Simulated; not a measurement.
# I_F (+1) in a 54-atom cell of LiF (Fm-3m), part 3 of 3

Aim: the structure, spin and electronic states of I_F in LiF (Fm-3m) with charge +1. The model is a cell of 54 host atoms with 1 F taken out and 1 I put in.

Plane-wave PAW DFT, PBEsol and HSE06; relaxation and single points of a defect supercell at fixed charge in a uniform background.

So far. Step 2 (Relaxing the atoms, PBEsol): After 60 cycles the residual stands at 0.15, against 0.39 at cycle 31 and a least value of 0.0014. The cap of 60 cycles in the input ended the loop.

## Step 5: Single point

Level of this step: plane-wave PAW DFT, HSE06; single point of a supercell at fixed charge in a uniform background; PAW set soft_1.

This run also reports how far each state near the gap is spread, and the spin density at the nuclei.

The input, qp1_M1.hyb/input.yaml:

```yaml
crystal:
  checkpoint: "../qp1_M1.hrelax.run"
  host: checkpoint
total_charge: 1
basis:
  ecutwfc: 420
  xc_grid: 2
hamiltonian:
  xc: hse06
  pseudopotentials: { kind: paw, paw: { folder: soft_1 } }
kpoints:
  mp_grid: { grid: [1, 1, 1] }
magnetization:
  spin_polarized: true
  initial_magnetization: 1
  spin_locking: { lock_magnetization: hard }
scf:
  occupations: { method: fermi_dirac, width: 0.01 }
  max_iter: 60
output:
  forces: true
  charged_corrections:
    epsilon: 2.09
    static_epsilon: 9.46
    defect_position: [0.5, 0.5, 0.5]
  eigenvalues: true
  eigenstates: { localisation: true }
  populations: true
  efg: {}
  write_density: true
  write_potential: true
  volumetric_format: npy
checkpoint:
  read: "../qp1_M1.hrelax.run"
  write: "../qp1_M1.hyb.run"
  compress: false
  write_wavefunctions: false
  write_every: 100000
```

Command:

```
dft run input.yaml --threads 4 --pin off --max-ram 14131MiB --backend cpu --events-out ev --progress --plain --runs-dir out
```

Numbers of over 12 decimals in the logs are rounded to 6 here.

Output:

```text
[...]
I: output.efg is read without spin–orbit coupling, which moves field gradients at and beside such atoms by some per cent and up to a factor of two; PAW files take it under magnetization.noncollinear and magnetization.spin_orbit
[...]
Crystal: 54 atoms, lattice volume = 434.138 Å³
Basis set: ecut = 420 eV, 8441 PW (Γ), exchange–correlation on 120×120×120 points (8 copies of the dense FFT grid, shifted against one another)
Bands: 194, of which v1, the nominal top of the filled ones, is band 140 counted from 1 (139 counted from 0)
Symmetry: 1 space group operations
[...]
k-points: 1
[...]
Stability of the state it starts from, as read at its close in the collinear treatment: not read, because the functional holds exact exchange (a hybrid, or Hartree-Fock), whose exchange loop this test does not read (fock_operator); its run was given moments
[...]
E_corr1          = +1.314032  (monopole, q²α_M/2εL)
  F Makov-Payne    = n/a  (the rows are of the electrons' constant alone; dft place-levels tells what screens the charge)
[...]
--- Band table (eV) ---
[...]
--- Löwdin populations: 54 sites ---
  site symbol       q [e]    m [muB]
     0     Li      2.2074    -0.0001
     1      F      7.7397    -0.0000
  [... 9 atoms left out ...]
    11      F      7.7147     0.0459
  [... 11 atoms left out ...]
    23      F      7.7180     0.0408
  [... 3 atoms left out ...]
    27      I     16.8136     0.7618
    28     Li      2.2278     0.0023
  [... 3 atoms left out ...]
    32     Li      2.2294     0.0008
  [... 1 atom left out ...]
    34     Li      2.2290     0.0013
  [... 8 atoms left out ...]
    43      F      7.7153     0.0447
    44     Li      2.2289     0.0014
  [... 1 atom left out ...]
    46     Li      2.2296     0.0008
  [... 3 atoms left out ...]
    50     Li      2.2279     0.0025
  [... 3 atoms left out ...]
  spilling = 0.004778 (of n_electrons = 279.000000)
[key lines of the parts left out:]
Magnetization: 1.0000 μB (140.0000 up, 139.0000 down)
Free energy (F): -34141.875486 eV
Fermi energy:    3.779387 (↑ 7.390120, ↓ 3.779387) eV
```

Elapsed: 58 s, on 4 threads of Arm Neoverse V1, shared host; peak memory 1.2 GiB; 3.6 min of CPU time.

States next to the filling edge at the first k-point, on the run's own zero (eigenstates.tsv). The participation number counts the atoms that a state is spread over, of 54; bands count from 0.

| spin | band | energy (eV) | occupation | participation | largest share on | share |
| --- | --- | --- | --- | --- | --- | --- |
| down | 133 | 0.125 | 1.00 | 15.5 | F4 | 0.10 |
| down | 134 | 0.135 | 1.00 | 24.8 | F4 | 0.07 |
| down | 135 | 0.168 | 1.00 | 24.0 | F36 | 0.07 |
| down | 136 | 0.176 | 1.00 | 24.1 | F2 | 0.07 |
| down | 137 | 2.915 | 1.00 | 3.7 | I28 | 0.50 |
| down | 138 | 2.960 | 1.00 | 3.7 | I28 | 0.50 |
| down | 139 | 4.599 | 0.00 | 3.2 | I28 | 0.54 |
| down | 140 | 12.091 | 0.00 | 52.6 | Li7 | 0.02 |
| down | 141 | 12.861 | 0.00 | 31.5 | I28 | 0.08 |
| down | 142 | 12.870 | 0.00 | 33.9 | I28 | 0.08 |
| down | 143 | 12.917 | 0.00 | 38.9 | I28 | 0.06 |
| up | 134 | 0.108 | 1.00 | 23.1 | F52 | 0.07 |
| up | 135 | 0.153 | 1.00 | 20.7 | F4 | 0.09 |
| up | 136 | 0.162 | 1.00 | 19.5 | F4 | 0.10 |
| up | 137 | 2.332 | 1.00 | 3.9 | I28 | 0.48 |
| up | 138 | 2.646 | 1.00 | 3.8 | I28 | 0.49 |
| up | 139 | 2.697 | 1.00 | 3.8 | I28 | 0.49 |
| up | 140 | 12.083 | 0.00 | 52.5 | Li7 | 0.02 |
| up | 141 | 12.740 | 0.00 | 33.2 | I28 | 0.09 |
| up | 142 | 12.802 | 0.00 | 31.6 | I28 | 0.09 |
| up | 143 | 12.817 | 0.00 | 31.7 | I28 | 0.09 |
| up | 144 | 13.496 | 0.00 | 43.2 | Li43 | 0.04 |

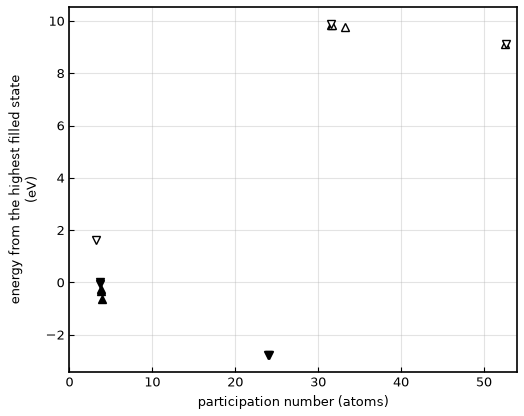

States next to the filling edge at the first k-point: energy against spread. Filled marks are occupied, open marks empty; triangles up and down are the spins.

Under HSE06 at the zone centre alone, the highest filled state is spin down, spread over 4 of 54 atoms, and the lowest empty one, 1.64 eV above it, is spin down, spread over 3 of 54 atoms.

Löwdin populations of the atoms near the centre, and their excess over far atoms of the same element, which can also hold differences between inequivalent host sites (the log counts sites from 0):

| atom | distance from the centre (Å) | electrons | excess |
| --- | --- | --- | --- |
| I28 | 0.01 | 16.814 | - |
| Li47 | 2.39 | 2.230 | 0.024 |
| Li35 | 2.39 | 2.229 | 0.023 |
| Li33 | 2.39 | 2.229 | 0.024 |
| Li45 | 2.40 | 2.229 | 0.023 |
| Li51 | 2.40 | 2.228 | 0.022 |
| Li29 | 2.40 | 2.228 | 0.022 |
| F12 | 2.84 | 7.715 | -0.026 |

The largest moments in the atoms' spheres: I28 0.35, F12 0.05, F44 0.05, F24 0.05, F32 0.04, F30 0.04 μB.

Isotropic hyperfine couplings from the contact spin densities (Fermi contact term with core polarisation, no dipolar part), the largest:

| atom | isotope | distance from the centre (Å) | contact spin density (e/Å³) | A (MHz) |
| --- | --- | --- | --- | --- |
| F12 | 19F | 2.84 | 0.252 | 157.3 |
| F44 | 19F | 2.84 | 0.243 | 151.7 |
| F24 | 19F | 2.85 | 0.221 | 137.8 |
| F32 | 19F | 2.85 | 0.215 | 133.9 |
| F30 | 19F | 2.86 | 0.172 | 107.2 |
| F26 | 19F | 2.87 | 0.169 | 105.7 |
| I28 | 127I | 0.01 | -0.666 | -88.8 |
| F16 | 19F | 2.93 | -0.0176 | -11.0 |
| F40 | 19F | 2.93 | -0.0174 | -10.9 |
| F22 | 19F | 2.94 | -0.0173 | -10.8 |

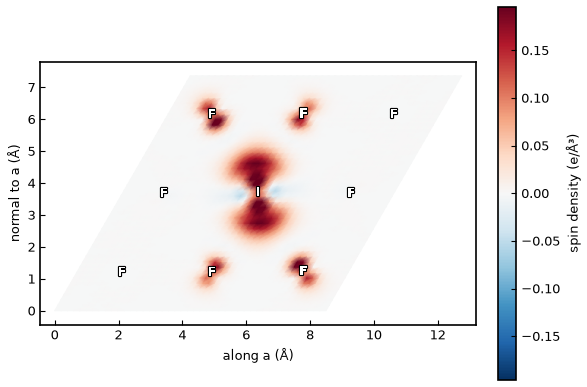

Spin density in the ac plane at fractional y = 0.500, through the centre, with atoms of F and I within 0.45 Å of it.

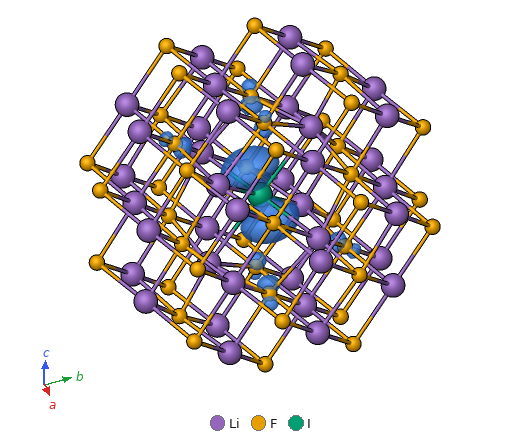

Surface of spin density = 0.076 e/Å³, which holds about 50 % of the integral of its size. Atoms within 5.5 Å of the centre are drawn.

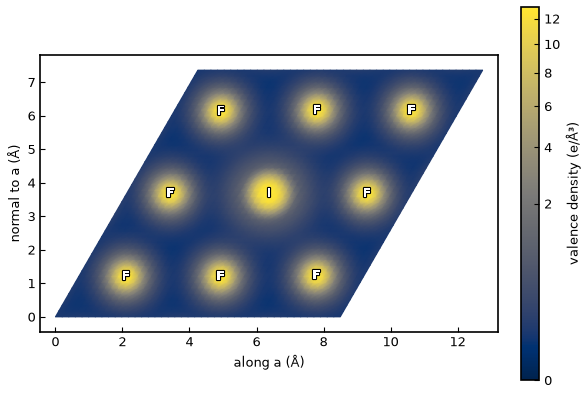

Valence density in the ac plane at fractional y = 0.500, through the centre, with atoms of F and I within 0.45 Å of it. It is the smooth field of the valence electrons, not physical close to the nuclei. The colour scale is stretched toward low values.

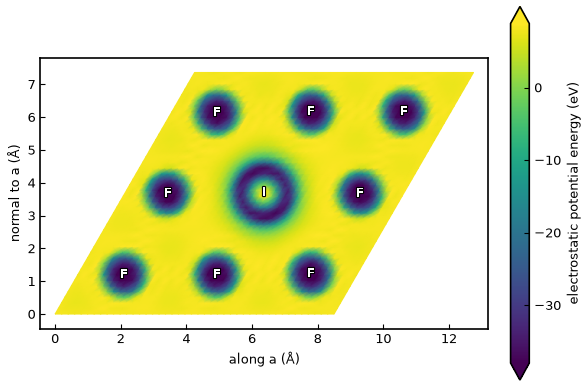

Electrostatic potential energy in the ac plane at fractional y = 0.500, through the centre, with atoms of F and I within 0.45 Å of it. With pseudopotentials it is smooth inside the atoms' cores, unlike the true potential.

## Step 6: Single point

The energy is taken again at one point at (¼, ¼, ¼), on the same structure.

The sampling is now one point at (¼, ¼, ¼).

The input, qp1_M1.hybq/input.yaml:

```yaml
crystal:
  checkpoint: "../qp1_M1.hrelax.run"
  host: checkpoint
total_charge: 1
basis:
  ecutwfc: 420
  xc_grid: 2
hamiltonian:
  xc: hse06
  pseudopotentials: { kind: paw, paw: { folder: soft_1 } }
kpoints:
  mp_grid: { grid: [1, 1, 1], shift: [0.25, 0.25, 0.25] }
magnetization:
  spin_polarized: true
  initial_magnetization: 1
  spin_locking: { lock_magnetization: hard }
scf:
  occupations: { method: fermi_dirac, width: 0.01 }
  max_iter: 60
output:
  forces: true
  charged_corrections:
    epsilon: 2.09
    static_epsilon: 9.46
    defect_position: [0.5, 0.5, 0.5]
  eigenvalues: true
checkpoint:
  read: "../qp1_M1.hrelax.run"
  write: "../qp1_M1.hybq.run"
  compress: false
  write_wavefunctions: false
  write_every: 100000
```

Output:

```text
[...]
Warning: kpoints.mp_grid.shift: disabling space-group detection — at a shift other than 0 and half a step a hybrid functional's run that is held to the crystal's symmetry can end above its lowest state, and by default nothing tells of it, so the full k-mesh [...]
[...]
Crystal: 54 atoms, lattice volume = 434.138 Å³
Basis set: ecut = 420 eV, 8441 PW (Γ), exchange–correlation on 120×120×120 points (8 copies of the dense FFT grid, shifted against one another)
Bands: 194, of which v1, the nominal top of the filled ones, is band 140 counted from 1 (139 counted from 0)
Symmetry: 1 space group operations
k-points: 1
[...]
Frozen-core exchange: fock
[...]
SCF iter   5: F=-34142.187932 eV  HF=-34142.187945 eV  |F-HF|=1.33e-5  |Δ(HF+E_count)|=   9.14e-5  Δρ=7.03e-5 (↑7.03e-5 ↓6.43e-5)  dr2=2.89e-5  dr2_m=9.70e-6  M=1.000 μB ∫|m|=1.158 μB  ethr=1.14e-7  ⟨swp⟩=4.0  Hψ=833  notcnv=0  defer=6
[...]
--- Forces (eV/Å), atoms counted from 1 ---
  atom   1  Li     0.00067330     0.00021727     0.00065901
  atom   2  F      0.00307017     0.00410004     0.00493431
  [... 9 atoms left out ...]
  atom  12  F     -0.00527286    -0.00473936    -0.00927934
  [... 11 atoms left out ...]
  atom  24  F     -0.00405803    -0.00852643    -0.00770302
  [... 3 atoms left out ...]
  atom  28  I     -0.00039414     0.00044212    -0.00057397
  atom  29  Li    -0.00876632    -0.00673443    -0.00582867
  [... 3 atoms left out ...]
  atom  33  Li     0.00134839     0.01712608    -0.00249963
  [... 1 atom left out ...]
  atom  35  Li    -0.01974056    -0.00476369     0.00525213
  [... 8 atoms left out ...]
  atom  44  F      0.00209773     0.00605635     0.00758776
  atom  45  Li     0.01975750    -0.00033955    -0.00425620
  [... 1 atom left out ...]
  atom  47  Li    -0.00441647    -0.01750052     0.00809969
  [... 3 atoms left out ...]
  atom  51  Li     0.01379853     0.01522551     0.00630917
  [... 3 atoms left out ...]
  max |Σ_I F_I| component: 2.52e-5 eV/Å
[...]
E_corr1          = +1.314032  (monopole, q²α_M/2εL)
[...]
--- Band table (eV) ---
[...]
[key lines of the parts left out:]
Magnetization: 1.0000 μB (140.0000 up, 139.0000 down)
Free energy (F): -34142.190404 eV
Fermi energy:    3.735388 (↑ 7.468108, ↓ 3.735388) eV
```

Run time: 3 min. Hardware: 4 threads; peak memory 2 GiB.

Under HSE06 at one point at (¼, ¼, ¼) the largest force component on this structure is 0.02 eV/Å. Filled and empty levels lie 1.64 eV apart.

The largest moments in the atoms' spheres: I28 0.35, F12 0.05, F44 0.05, F24 0.05, F32 0.05, F30 0.03 μB.

From the caveats of place-levels on the HSE06 run of this state at one point at (¼, ¼, ¼), each cut to its opening words:

- charge +1 (1 μB): how wide its charge is, is not read beside other atoms or cores, and a band state would take no correction
- charge +1 (1 μB): its alignment with the host at atomic sites is doubtful: the cell is too small to show whether the defect's potential has decayed: take a larger one
- charge +1 (1 μB): flagged: stability check not made

## Step 7: What came out

```
charge                                                                 : +1
total moment                                                           : 1.00 μB, locked in the input
energy gained in the first finished relaxation of this state as set up : 6.16 eV, from the randomly displaced start
largest displacement from the ideal sites (HSE06)                      : 0.43 Å, counted against the far atoms
neighbours of I28 (HSE06)                                              : Li 2.39, Li 2.39, Li 2.39, Li 2.40, Li 2.40, Li 2.40 Å
correction by place-levels, image charge and alignment (HSE06)         : 1.17 eV
move of I28 off its site                                               : 0.01 Å
highest filled state at the first k-point                              : spin down, spread over 4 of 54 atoms
lowest empty state at the first k-point                                : 1.64 eV above it, spin down, spread over 3 of 54 atoms
largest moment in an atom's sphere                                     : 0.35 μB on I28, 0.0 Å from the centre
largest contact hyperfine coupling                                     : 157 MHz (19F, F12)
largest moment in an atom's sphere                                     : 0.35 μB on I28, 0.0 Å from the centre
```

What this shows: At charge +1 the cell relaxes by 6.16 eV from its start (a figure that depends in part on that start) in its first finished relaxation; after the last one (HSE06) atoms stand up to 0.43 Å from the ideal sites; at the first k-point the highest filled state is spread over 4 of 54 atoms and the lowest empty one lies 1.64 eV above it. place-levels (HSE06) holds charge +1 at 1 μB, and puts (+1/0) at 3.44 eV above the valence top, with a gap of 11.55 eV. The energy fell by 6.164 eV from the randomly displaced start; against the sites as typed, Li29 ends farthest off, by 0.43 Å, once the mean shift is taken out. Under HSE06, from the first step to the last the energy fell by 0.006 eV, and the largest move was 0.013 Å (Li35 and 1 other atom alike). Fixed occupations did not converge here, and a width of 0.01 eV did. Limits: one k-point off the zone centre stands for the whole zone; the images are only 8.5 Å apart; spin–orbit coupling, which can matter with heavy atoms, is left out.

[Logs are printed without paths, hosts, clocks, repeated set-up lines and the standing remarks that a program may print on its own settings, such as how far it seeks lower states.]

[Hosts, paths, dates, database ids (printed as entryN), source tags and the programs' standing remarks are cut or masked in the printed files.]

[A defect's name tells the site on which it was built; relaxed atoms can leave that site.]

[For some hosts the program warned that the k-mesh of the response run may be too coarse for force constants and the static dielectric constant; such warnings are not shown here.]
